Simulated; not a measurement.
# Neighbours in Sr₄Ta₂O₉, shell by shell

Sr₄Ta₂O₉, hexagonal, space group P6₃/m (No. 176); a = 5.849 Å and c = 15.652 Å. The picture shows the structure after relaxing cell and atoms with PBEsol.

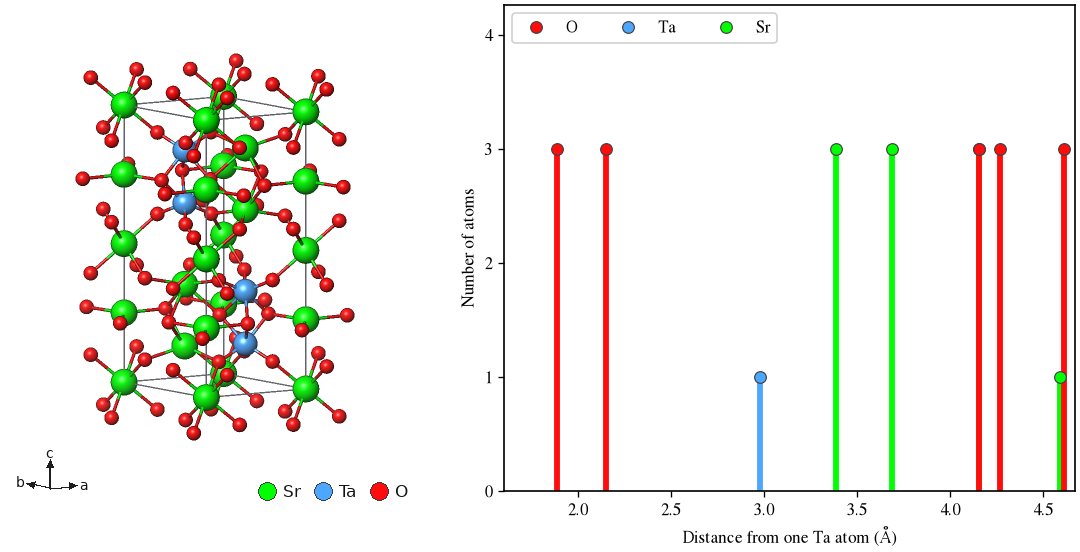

Counting outward from one Ta, the atoms come in shells: 3 O at 1.89 Å, 3 O at 2.15 Å, 1 Ta at 2.98 Å and 3 Sr at 3.39 Å. A pair distribution function has its peaks at these distances, each broadened by the atoms' motion. The nearest other Ta atoms lie 2.98 Å away, 1.58 times as far as the first shell.

| distance (Å) | element | atoms |
| --- | --- | --- |
| 1.888 | O | 3 |
| 2.150 | O | 3 |
| 2.979 | Ta | 1 |
| 3.387 | Sr | 3 |
| 3.691 | Sr | 3 |
| 4.157 | Sr | 3 |
| 4.157 | O | 3 |
| 4.267 | O | 3 |
| 4.591 | Sr | 1 |
| 4.610 | O | 3 |

Whether Sr₄Ta₂O₉ takes this structure at room conditions isn't tested here.

Run time: 2.6 min on 4 threads of Intel Xeon 6975P-C (Granite Rapids), shared host (cell relaxation, PBEsol, Sr4Ta2O9, 30 atoms, k-mesh 5×5×2, cutoff 420 eV).
